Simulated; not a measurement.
# Se: the best doping with electrons

Selenium (Se), trigonal, space group P3₂21 (No. 154); a = 4.355 Å and c = 4.949 Å, at 300 K. Bands from the unnamed code (r²SCAN, 18 × 18 × 10 k-points) were interpolated to a fine mesh. The Boltzmann equation is solved for rigid bands with a constant relaxation time τ. The cell is the measured one.

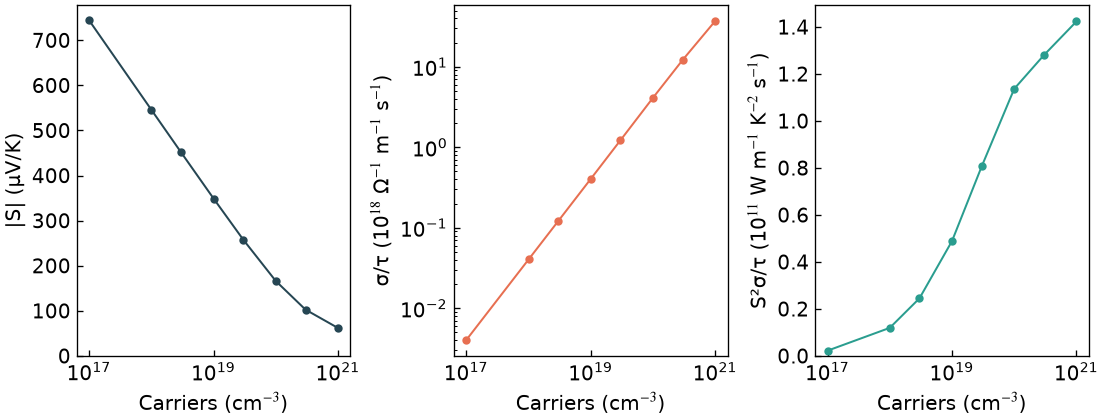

|S| falls with doping while the conductivity rises, so their combination S²σ has a best doping. Here S²σ/τ still rises at 10²¹ cm⁻³, the heaviest doping shown, where |S| is 62 µV/K. To turn this into a power factor one needs τ, which these bands don't give: with τ = 10 fs it would be 14 µW cm⁻¹ K⁻². Whether the crystal can be doped that far is another question. The runs have no spin–orbit coupling.

Values given without a source come from calculations.

Wall times in the study that this comes from, which may hold more runs than are used here (unnamed code, r2SCAN, Se, 3 atoms, k-mesh 9×9×6, cutoff 500 eV), all on 2 threads of AMD EPYC 9R45 (Zen 5), shared host:

| run | dense mesh | runs | wall time |
| --- | --- | --- | --- |
| SCF | – | 1 | 4.1 s |
| SCF, dense-mesh levels and bands, from a saved state | 18×18×10 | 1 | 16 s |
| SCF and states at listed k-points, from a saved state | – | 3 | 3.7 to 11 s each |
